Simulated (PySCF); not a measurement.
## BSiH₅OF (charge −1): single-point calculation

BSiH₅OF, charge −1, computed with PBE/def2-TZVP, RKS (PySCF 2.14.0).

The geometry comes from this level: GFN2-xTB.

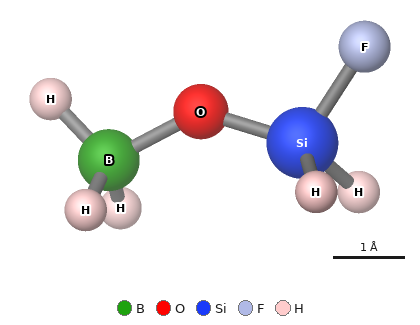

**Figure 1.** The structure as given in the input (ball-and-stick view, seen at a tilt). Bond lengths as drawn: B–H 1.21 to 1.22 Å, B–O 1.51 Å, F–Si 1.64 Å, H–Si 1.47 Å and O–Si 1.55 Å.

## Input file (input.py)
```python
from pyscf import gto, dft

mol = gto.M(
    atom='start.xyz',
    verbose=4,
    basis='def2-tzvp',
    max_memory=1860,
    charge=-1,
)

mf = dft.RKS(mol, xc='pbe')
mf = mf.density_fit(auxbasis='cc-pvdz-jkfit')
mf.conv_tol = 1e-10
mf.grids.level = 4
mf.kernel()
if not mf.converged:
    mf = mf.newton().run(mf.mo_coeff, mf.mo_occ)

e_tot = mf.e_tot
print('E = %.10f Eh' % e_tot)
```

## File start.xyz
```
9

B     -0.028690     1.514500     0.075650
O      0.223760     0.093710     0.533340
Si     0.029340    -1.325670    -0.055510
F      0.558330    -2.390950     1.070290
H      0.625760     1.722510    -0.928060
H     -1.213580     1.641750    -0.167250
H      0.311120     2.249690     0.975040
H     -1.349480    -1.798070    -0.279380
H      0.843440    -1.707460    -1.224130
```

Run on 1 thread of Arm Neoverse V1, 24 GiB of memory available, shared host.

Run as:
```bash
OMP_NUM_THREADS=1 python input.py
```

## What the program printed
```
PySCF version 2.14.0

[INPUT] num. atoms = 9
[INPUT] num. electrons = 42
[INPUT] charge = -1
[INPUT] spin (= nelec alpha-beta = 2S) = 0
[INPUT] symmetry False subgroup None
[INPUT] Mole.unit = angstrom
[INPUT] Symbol           X                Y                Z      unit          X                Y                Z       unit  Magmom
[INPUT]  1 B     -0.028690000000   1.514500000000   0.075650000000 AA   -0.054216242514   2.861990215654   0.142957781323 Bohr   0.0
[INPUT]  2 O      0.223760000000   0.093710000000   0.533340000000 AA    0.422845117633   0.177086235133   1.007866531276 Bohr   0.0
[INPUT]  3 Si     0.029340000000  -1.325670000000  -0.055510000000 AA    0.055444564495  -2.505153231552  -0.104898697175 Bohr   0.0
[INPUT]  4 F      0.558330000000  -2.390950000000   1.070290000000 AA    1.055090787128  -4.518240677529   2.022554973861 Bohr   0.0
[INPUT]  5 H      0.625760000000   1.722510000000  -0.928060000000 AA    1.182515019708   3.255072146825  -1.753779227164 Bohr   0.0
[INPUT]  6 H     -1.213580000000   1.641750000000  -0.167250000000 AA   -2.293333830250   3.102457865005  -0.316056694334 Bohr   0.0
[INPUT]  7 H      0.311120000000   2.249690000000   0.975040000000 AA    0.587931591875   4.251297965173   1.842558560496 Bohr   0.0
[INPUT]  8 H     -1.349480000000  -1.798070000000  -0.279380000000 AA   -2.550147610578  -3.397859852797  -0.527951684681 Bohr   0.0
[INPUT]  9 H      0.843440000000  -1.707460000000  -1.224130000000 AA    1.593870602503  -3.226631768650  -2.313270440864 Bohr   0.0

nuclear repulsion = 169.204654706222
number of shells = 66
number of NR pGTOs = 241
number of NR cGTOs = 160
basis = def2-tzvp
ecp = {}

******** <class 'pyscf.df.df_jk.DFRKS'> ********
method = DFRKS
initial guess = minao
damping factor = 0
level_shift factor = 0
DIIS = <class 'pyscf.scf.diis.CDIIS'>
diis_start_cycle = 1
diis_space = 8
diis_damp = 0
SCF conv_tol = 1e-10
SCF conv_tol_grad = None
SCF max_cycles = 50
direct_scf = False
XC library pyscf.dft.libxc version 7.0.0
    S. Lehtola, C. Steigemann, M. J.T. Oliveira, and M. A.L. Marques.,  SoftwareX 7, 1–5 (2018)
XC functionals = pbe
    J. P. Perdew, K. Burke, and M. Ernzerhof.,  Phys. Rev. Lett. 77, 3865 (1996)
    J. P. Perdew, K. Burke, and M. Ernzerhof.,  Phys. Rev. Lett. 78, 1396 (1997)
    J. P. Perdew, K. Burke, and M. Ernzerhof.,  Phys. Rev. Lett. 77, 3865 (1996)
    J. P. Perdew, K. Burke, and M. Ernzerhof.,  Phys. Rev. Lett. 78, 1396 (1997)
radial grids:
    Treutler-Ahlrichs [JCP 102, 346 (1995); DOI:10.1063/1.469408] (M4) radial grids

becke partition: Becke, JCP 88, 2547 (1988); DOI:10.1063/1.454033
pruning grids: <function nwchem_prune>
grids dens level: 4
symmetrized grids: False
atomic radii adjust function: <function treutler_atomic_radii_adjust>
small_rho_cutoff = 0
Set gradient conv threshold to 1e-05
Initial guess from minao.
tot grids = 192664
init E= -492.303975018867
  HOMO = -0.331507561132908  LUMO = -0.0500563219295592  gap/eV = 7.65868
cycle= 1 E= -492.052060700944  delta_E= 0.252  |g|=  1.1  |ddm|= 2.24
  HOMO = 0.143957772870976  LUMO = 0.201988050654212  gap/eV = 1.57908
cycle= 2 E= -490.138451431377  delta_E= 1.91  |g|= 3.05  |ddm|= 7.12
  HOMO = -0.0282216742193963  LUMO = 0.168983553815415  gap/eV = 5.36623
cycle= 3 E= -492.260785139769  delta_E= -2.12  |g|= 0.433  |ddm|=  6.7
  HOMO = -0.0266207894282903  LUMO = 0.155732333098202  gap/eV = 4.96208
cycle= 4 E= -492.2857327467  delta_E= -0.0249  |g|= 0.286  |ddm|= 0.429
  HOMO = -0.0301672541555167  LUMO = 0.150290518970662  gap/eV = 4.91051
cycle= 5 E= -492.297075620981  delta_E= -0.0113  |g|= 0.0558  |ddm|= 0.154
  HOMO = -0.0244397746330062  LUMO = 0.153962035951354  gap/eV = 4.85456
cycle= 6 E= -492.297707060386  delta_E= -0.000631  |g|= 0.0198  |ddm|= 0.0545
  HOMO = -0.026670458508938  LUMO = 0.154109285875023  gap/eV = 4.91927
cycle= 7 E= -492.297820842153  delta_E= -0.000114  |g|= 0.00409  |ddm|= 0.0211
  HOMO = -0.0269877205348828  LUMO = 0.153858440517277  gap/eV = 4.92107
cycle= 8 E= -492.29782399036  delta_E= -3.15e-06  |g|= 0.000946  |ddm|= 0.00393
  HOMO = -0.0269931929663754  LUMO = 0.153916209596694  gap/eV = 4.92280
cycle= 9 E= -492.297824175122  delta_E= -1.85e-07  |g|= 0.000225  |ddm|= 0.000952
  HOMO = -0.0270111606224117  LUMO = 0.153900445457373  gap/eV = 4.92286
cycle= 10 E= -492.297824185552  delta_E= -1.04e-08  |g|= 3.72e-05  |ddm|= 0.00027
  HOMO = -0.0270104890606443  LUMO = 0.153904971036992  gap/eV = 4.92296
cycle= 11 E= -492.297824185873  delta_E= -3.21e-10  |g|= 8.1e-06  |ddm|= 4.83e-05
  HOMO = -0.0270099945611179  LUMO = 0.153904695188143  gap/eV = 4.92294
cycle= 12 E= -492.297824185889  delta_E= -1.53e-11  |g|= 1.2e-06  |ddm|= 8.79e-06
  HOMO = -0.027009981696157  LUMO = 0.153904639996131  gap/eV = 4.92294
```

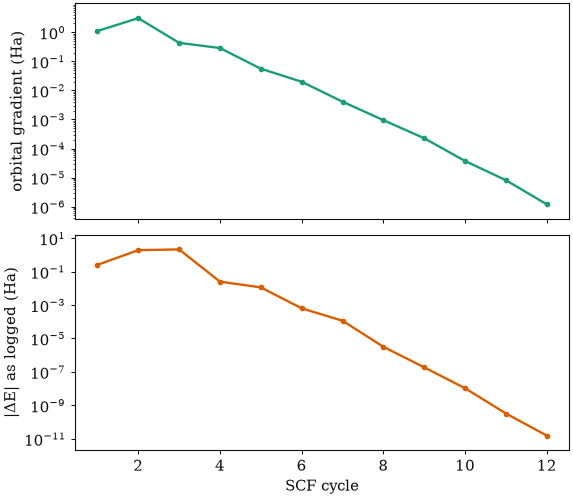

**Figure 2.** Convergence of the self-consistent field: orbital gradient and size of the energy change against the SCF cycle. The residual comes down, with one marked jump up, by a factor of about 3, at step 2.

```
Extra cycle  E= -492.297824185891  delta_E= -2.16e-12  |g|= 1.6e-06  |ddm|= 3.12e-06
converged SCF energy = -492.297824185891
E = -492.2978241859 Eh
```

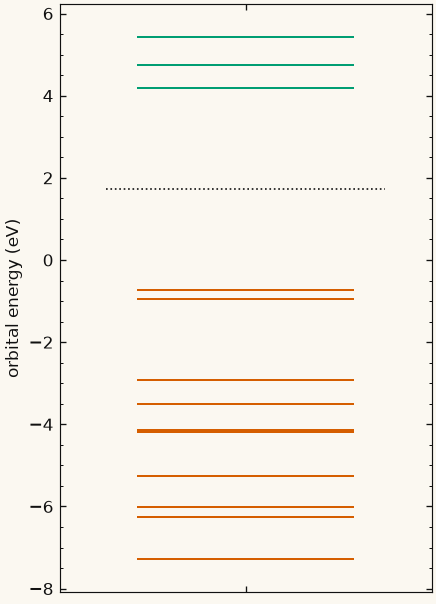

**Figure 3.** Orbital energies near the frontier; the dotted line parts filled from empty levels, and levels within 0.02 eV of each other stand side by side. Highest filled −0.73 eV, lowest empty 4.19 eV, 4.92 eV apart.

## Summary

```csv
quantity,value
outcome,converged
total energy,−492.297824 hartree
basis functions,160
HOMO,−0.73 eV
LUMO,4.19 eV
wall time,36 s
peak memory,0.57 GiB
```

## Notes

The record of the run, not the program, notes: dipole of an ion depends on the origin.
